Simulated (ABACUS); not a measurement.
## Run report: Sn, band-structure run (part 1 of 2)

System: Sn (2 atoms in the cell).
Method: Kohn-Sham DFT of a periodic cell, PBE, spin-orbit coupling, PseudoDojo NC FR 0.4 PBE standard, no spin polarisation (ABACUS 3.10.1).

The structure derives from a Materials Project entry. It belongs to a series of runs on one base structure; here: bands on the converged density.

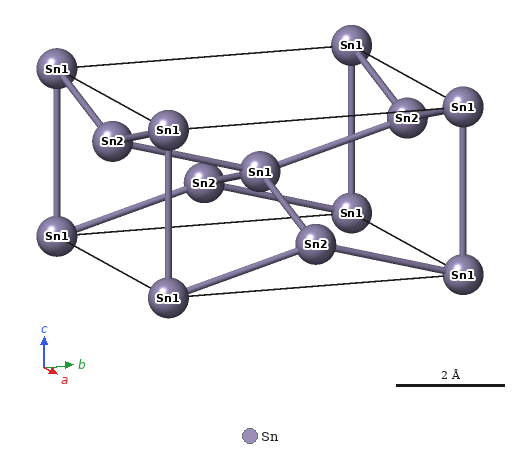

The structure (ball-and-stick view of the cell 2 times as large as that of the calculation, set on its symmetry axes, seen slightly off an axis; atoms are numbered from 1 in the order of the input).

Input
```
INPUT_PARAMETERS
suffix              Sn
calculation         nscf
basis_type          lcao
pseudo_dir          ./
orbital_dir         ./
symmetry            -1
dft_functional      pbe
ecutwfc             100.0
pseudo_rcut         10
nspin               4
nbands              48
ks_solver           genelpa
smearing_method     fd
smearing_sigma      0.00367493
scf_thr             1e-07
scf_nmax            100
mixing_type         broyden
mixing_beta         0.4
noncolin            0
lspinorb            1
init_chg            file
out_band            1
```

File STRU
```
ATOMIC_SPECIES
Sn 118.7100 Sn.upf

NUMERICAL_ORBITAL
Sn_confined-atom_8au_2s2p2d.orb

LATTICE_CONSTANT
1.8897261246

LATTICE_VECTORS
-2.9401404553 2.9401404553 1.5993019889
2.9401404553 -2.9401404553 1.5993019889
2.9401404553 2.9401404553 -1.5993019889

ATOMIC_POSITIONS
Direct

Sn
0.0
2
0.0000000000 0.0000000000 0.0000000000 1 1 1
0.7500000000 0.2500000000 0.5000000000 1 1 1
```

File KPT
```
K_POINTS
11
Line
0.00000000 0.00000000 0.00000000 10 // G
0.00000000 0.00000000 0.50000000 10 // X
-0.50000000 0.50000000 0.50000000 10 // M
0.00000000 0.00000000 0.00000000 10 // G
0.32397157 0.32397157 -0.32397157 10 // Z
0.25000000 0.25000000 0.25000000 10 // P
0.00000000 0.50000000 0.00000000 10 // N
-0.32397157 0.67602843 0.32397157 10 // Z1
-0.50000000 0.50000000 0.50000000 1 // M
0.00000000 0.00000000 0.50000000 10 // X
0.25000000 0.25000000 0.25000000 1 // P
```

Run on 4 threads of AMD EPYC (Zen 5), 16 GiB of memory available, shared host.

Run as:
```bash
OMP_NUM_THREADS=1 mpirun -np 4 abacus > log
```

The program's output
```
ABACUS v3.10.1

               Atomic-orbital Based Ab-initio Computation at UStc

 ------------------------------------------------------------------------------------

 READING GENERAL INFORMATION
                           global_out_dir = OUT.Sn/
                           global_in_card = INPUT
                               pseudo_dir = ./
                              orbital_dir = ./
                                    DSIZE = 4
                                    GSIZE = 1

 READING UNITCELL INFORMATION
                                    ntype = 1
                  lattice constant (Bohr) = 1.88973
              lattice constant (Angstrom) = 1

 READING ATOM TYPE 1
                               atom label = Sn
                      L=0, number of zeta = 2
                      L=1, number of zeta = 2
                      L=2, number of zeta = 2
             number of atom for this type = 2
               magnetization of element 1 = [ 0, 0, 0 ]

                        TOTAL ATOM NUMBER = 2
DIRECT COORDINATES
    atom                   x                   y                   z     mag                  vx                  vy                  vz
taud_Sn1            0.0000000000        0.0000000000        0.0000000000  0.0000        0.0000000000        0.0000000000        0.0000000000
taud_Sn2            0.7500000000        0.2500000000        0.5000000000  0.0000        0.0000000000        0.0000000000        0.0000000000

                          Volume (Bohr^3) = 373.184
                             Volume (A^3) = 55.3001

 Lattice vectors: (Cartesian coordinate: in unit of a_0)
             -2.94014            +2.94014             +1.5993
             +2.94014            -2.94014             +1.5993
             +2.94014            +2.94014             -1.5993
 Reciprocal vectors: (Cartesian coordinate: in unit of 2 pi/a_0)
                   +0            +0.17006           +0.312636
             +0.17006                  +0           +0.312636
             +0.17006            +0.17006                  +0
 The esolver type has been set to : ksdft_lcao

                PAO radial cut off (Bohr) = 10

 Read in pseudopotential file is Sn.upf
                     pseudopotential type = NC
          exchange-correlation functional = PBE
                 nonlocal core correction = 1
                        valence electrons = 14
                                     lmax = 2
                           number of zeta = 5
                     number of projectors = 10
                           L of projector = 0
                           L of projector = 0
                           L of projector = 1
                           L of projector = 1
                           L of projector = 1
                           L of projector = 1
                           L of projector = 2
                           L of projector = 2
                           L of projector = 2
                           L of projector = 2
     initial pseudo atomic orbital number = 36

 SETUP THE ELECTRONS NUMBER
            electron number of element Sn = 14
      total electron number of element Sn = 28
            AUTOSET number of electrons:  = 28
                           occupied bands = 28
                                   NLOCAL = 72
                                   NBANDS = 48
                                   NBANDS = 48
                                   NLOCAL = 72

%%%%%%%%%%%%%%%%%%%%%%%%%%%%%%%%%%%%%%%%%%%%%%%%%%%%%%%%%%%%%%%%%%%%%%%%%%%%%%%%%%%%%%%%%%%%%%%%%%%%%%%%%%
 Warning: the number of valence electrons in pseudopotential > 4 for Sn: [Kr] 4d10 5s2 5p2
 Pseudopotentials with additional electrons can yield (more) accurate outcomes, but may be less efficient.
 If you're confident that your chosen pseudopotential is appropriate, you can safely ignore this warning.
%%%%%%%%%%%%%%%%%%%%%%%%%%%%%%%%%%%%%%%%%%%%%%%%%%%%%%%%%%%%%%%%%%%%%%%%%%%%%%%%%%%%%%%%%%%%%%%%%%%%%%%%%%

 SETUP THE PLANE WAVE BASIS
 energy cutoff for charge/potential (unit:Ry) = 400
            fft grid for charge/potential = [ 54, 54, 54 ]
                        fft grid division = [ 2, 2, 2 ]
        big fft grid for charge/potential = [ 27, 27, 27 ]
                                     nbxx = 5103
                                     nrxx = 40824

 SETUP PLANE WAVES FOR CHARGE/POTENTIAL
                    number of plane waves = 50363
                         number of sticks = 1513

 PARALLEL PW FOR CHARGE/POTENTIAL
     PROC   COLUMNS(POT)             PW
        1            378          12590
        2            378          12591
        3            378          12591
        4            379          12591
 --------------- sum -------------------
        4           1513          50363
                            number of |g| = 2546
                                  max |g| = 36.1723
                                  min |g| = 0

----------- Double Check Mixing Parameters Begin ------------
mixing_type: broyden
mixing_beta: 0.4
mixing_gg0: 1
mixing_gg0_min: 0.1
mixing_beta_mag: 1.6
mixing_gg0_mag: 0
mixing_ndim: 8
----------- Double Check Mixing Parameters End ------------

 SETUP K-POINTS
                                    nspin = 4
                                   nkstot = 92
K-POINTS DIRECT COORDINATES
 KPOINTS    DIRECT_X    DIRECT_Y    DIRECT_Z  WEIGHT
       1  0.00000000  0.00000000  0.00000000  1.0000
       2  0.00000000  0.00000000  0.05000000  1.0000
       3  0.00000000  0.00000000  0.10000000  1.0000
       4  0.00000000  0.00000000  0.15000000  1.0000
       5  0.00000000  0.00000000  0.20000000  1.0000
       6  0.00000000  0.00000000  0.25000000  1.0000
       7  0.00000000  0.00000000  0.30000000  1.0000
       8  0.00000000  0.00000000  0.35000000  1.0000
       9  0.00000000  0.00000000  0.40000000  1.0000
      10  0.00000000  0.00000000  0.45000000  1.0000
      11  0.00000000  0.00000000  0.50000000  1.0000
      12 -0.05000000  0.05000000  0.50000000  1.0000
      13 -0.10000000  0.10000000  0.50000000  1.0000
      14 -0.15000000  0.15000000  0.50000000  1.0000
      15 -0.20000000  0.20000000  0.50000000  1.0000
      16 -0.25000000  0.25000000  0.50000000  1.0000
      17 -0.30000000  0.30000000  0.50000000  1.0000
      18 -0.35000000  0.35000000  0.50000000  1.0000
      19 -0.40000000  0.40000000  0.50000000  1.0000
      20 -0.45000000  0.45000000  0.50000000  1.0000
      21 -0.50000000  0.50000000  0.50000000  1.0000
      22 -0.45000000  0.45000000  0.45000000  1.0000
      23 -0.40000000  0.40000000  0.40000000  1.0000
      24 -0.35000000  0.35000000  0.35000000  1.0000
      25 -0.30000000  0.30000000  0.30000000  1.0000
      26 -0.25000000  0.25000000  0.25000000  1.0000
      27 -0.20000000  0.20000000  0.20000000  1.0000
      28 -0.15000000  0.15000000  0.15000000  1.0000
      29 -0.10000000  0.10000000  0.10000000  1.0000
      30 -0.05000000  0.05000000  0.05000000  1.0000
[... 62 further k points ...]

           k-point number in this process = 92
       minimum distributed K point number = 92

[... K-POINTS CARTESIAN COORDINATES: 92 rows ...]

[... K-POINTS DIRECT COORDINATES: 92 rows ...]

 SETUP PLANE WAVES FOR WAVE FUNCTIONS
     energy cutoff for wavefunc (unit:Ry) = 100
              fft grid for wave functions = [ 54, 54, 54 ]
                    number of plane waves = 7715
                         number of sticks = 437

 PARALLEL PW FOR WAVE FUNCTIONS
     PROC   COLUMNS(POT)             PW
        1            109           1928
        2            109           1928
        3            110           1929
        4            109           1930
 --------------- sum -------------------
        4            437           7715

 SET NONLOCAL PSEUDOPOTENTIAL PROJECTORS
 max number of nonlocal projetors among all species is 10

 -------------------------------------------
 NONSELF-CONSISTENT
 -------------------------------------------

 SETUP SEARCHING RADIUS FOR PROGRAM TO SEARCH ADJACENT ATOMS
                  longest orb rcut (Bohr) = 8
   longest nonlocal projector rcut (Bohr) = 2.66
                     search radius (Bohr) = 21.3
              searching radius is (Bohr)) = 21.3
         searching radius unit is (Bohr)) = 1.89
                         PeriodicBoundary = 1
                        Radius(unit:lat0) = 11.3
                                   glayer = [ 6, 6, 4 ]
                             glayer_minus = [ 5, 5, 3 ]

Find the coordinate range of the input atom(unit:lat0).
                                  min_tau = [ -38.2, -38.2, -20.8 ]
                                  max_tau = [ 38.2, 41.2, 21.6 ]
                                BoxNumber = [ 11, 11, 7 ]

 SETUP EXTENDED REAL SPACE GRID FOR GRID INTEGRATION
                          real space grid = [ 54, 54, 54 ]
                 big cell numbers in grid = [ 27, 27, 27 ]
             meshcell numbers in big cell = [ 2, 2, 2 ]
                        extended fft grid = [ 41, 41, 28 ]
                dimension of extened grid = [ 110, 110, 84 ]
                            UnitCellTotal = 125
              Atom number in sub-FFT-grid = 2
    Local orbitals number in sub-FFT-grid = 72
                                ParaV.nnr = 73224
                                 init_chg = file
 try to read charge from file
 Read in the charge density: OUT.Sn//Sn-CHARGE-DENSITY.restart

 LCAO ALGORITHM --------------- ION=   1  ELEC=   1--------------------------------
[... levels at 92 k points of this process ...]

total magnetism (Bohr mag/cell)	-4.18458e-13	-2.46996e-14	2.66331e-13
       absolute magnetism (Bohr mag/cell) = 1.36804e-12

 Density error is 0.00000000000
----------------------------------------------------------
     Energy           Rydberg                 eV
----------------------------------------------------------
 E_KohnSham     -315.2091742253      -4288.6408313392
 E_KS(sigma->0) -315.2090087951      -4288.6385805460
 E_Harris       -315.2091742253      -4288.6408313392
 E_band         -12.1193153404       -164.8917444879
 E_one_elec     -100.2575442952      -1364.0738699019
 E_Hartree      69.2073271128        941.6139920835
 E_xc           -88.0833082839       -1198.4348913523
 E_Ewald        -196.0753178986      -2667.7415605822
 E_entropy(-TS) -0.0003308604        -0.0045015864
 E_descf        0.0000000000         0.0000000000
 E_exx          0.0000000000         0.0000000000
 E_Fermi        0.7682226542         10.4522054305
----------------------------------------------------------

 charge density convergence is achieved
 final etot is -4288.6408313 eV
 EFERMI = 10.452205430 eV
```

Hardware: the ABACUS run behind this (2 atoms in its input, one SCF iteration), on 4 MPI ranks of AMD EPYC 9R45 (Zen 5).
